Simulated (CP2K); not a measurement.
System: Sb.

Input

```
&GLOBAL
  PROJECT sb_scf
  RUN_TYPE ENERGY_FORCE
  PRINT_LEVEL LOW
&END GLOBAL
&FORCE_EVAL
  METHOD QS
  STRESS_TENSOR ANALYTICAL
  &DFT
    BASIS_SET_FILE_NAME BASIS_MOLOPT_UZH
    POTENTIAL_FILE_NAME POTENTIAL_UZH
    &MGRID
      CUTOFF 500
      REL_CUTOFF 60
      NGRIDS 5
    &END MGRID
    &QS
      METHOD GAPW
      EPS_DEFAULT 1.0E-10
    &END QS
    &KPOINTS
      SCHEME MONKHORST-PACK 12 12 12
      GAMMA_CENTERED T
      SYMMETRY T
      SYMMETRY_BACKEND SPGLIB
    &END KPOINTS
    &SCF
      SCF_GUESS ATOMIC
      EPS_SCF 1.0E-6
      MAX_SCF 100
      ADDED_MOS 8
      CHOLESKY OFF
      EPS_EIGVAL 1.0E-7
      &DIAGONALIZATION ON
        ALGORITHM STANDARD
      &END DIAGONALIZATION
      &MIXING ON
        METHOD BROYDEN_MIXING
        ALPHA 0.4
        BETA 1.5
        NBUFFER 8
      &END MIXING
      &SMEAR ON
        METHOD FERMI_DIRAC
        ELECTRONIC_TEMPERATURE [K] 580.226
      &END SMEAR
    &END SCF
    &XC
      &XC_FUNCTIONAL PBE
      &END XC_FUNCTIONAL
    &END XC
    &PRINT
      &KPOINTS ON
      &END KPOINTS
      &MULLIKEN ON
      &END MULLIKEN
      &MO ON
        ENERGIES T
        OCCUPATION_NUMBERS T
        &EACH
          QS_SCF 0
        &END EACH
        ADD_LAST NUMERIC
      &END MO
      &LOWDIN ON
      &END LOWDIN
      &HIRSHFELD ON
        SHAPE_FUNCTION DENSITY
      &END HIRSHFELD
      &E_DENSITY_CUBE ON
        STRIDE 2
      &END E_DENSITY_CUBE
      &V_HARTREE_CUBE ON
        STRIDE 2
      &END V_HARTREE_CUBE
    &END PRINT
  &END DFT
  &SUBSYS
    &CELL
      A 3.4701851014 0.0000000000 0.0000000000
      B 0.6345576251 3.4185466174 0.0000000000
      C -2.0108676236 -1.6958261963 2.2727716280
      PERIODIC XYZ
    &END CELL
    &COORD
      Sb  0.0409102964 0.0104299712 0.1331775991
    &END COORD
    &KIND Sb
      BASIS_SET TZVP-MOLOPT-PBE-GTH-q5
      POTENTIAL GTH-PBE-q5
      LEBEDEV_GRID 110
      RADIAL_GRID 80
    &END KIND
    &PRINT
      &ATOMIC_COORDINATES ON
      &END ATOMIC_COORDINATES
      &CELL ON
      &END CELL
      &SYMMETRY ON
      &END SYMMETRY
    &END PRINT
  &END SUBSYS
  &PRINT
    &FORCES ON
    &END FORCES
    &STRESS_TENSOR ON
    &END STRESS_TENSOR
  &END PRINT
&END FORCE_EVAL
```

Command:

```sh
OMP_NUM_THREADS=1 cp2k.psmp -i sb_scf.inp -o sb_scf.out
```

Below, planes, directions and counts refer to the conventional cell (a = 3.17 Å, b = 3.19 Å, c = 3.47 Å, α = 117.23°, β = 115.76°, γ = 91.34°).

Space group P-1; a structure from a database of computed crystals, not necessarily the ambient phase; changed on purpose from its base cell (cell strained at random at fixed volume; method = GAPW); computed pressure about 3 GPa in this cell.

Computed with CP2K, Kohn-Sham DFT of a periodic cell, PBE, GTH-PBE with UZH-TZVP basis.

Predict the valence pseudo-density between the atoms.

Sb–Sb (3.17 Å): the density is about 0.2 e/Å³ at the midpoint.

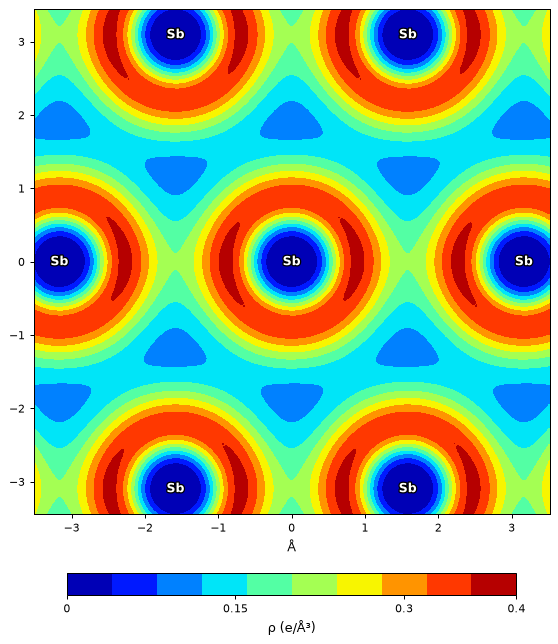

Computed valence pseudo-density on the (011̄) plane of the conventional cell. 

The PBE single point behind this took 28 s of wall time on one thread of Intel Xeon 6975P-C (Granite Rapids). The host was shared with other jobs.
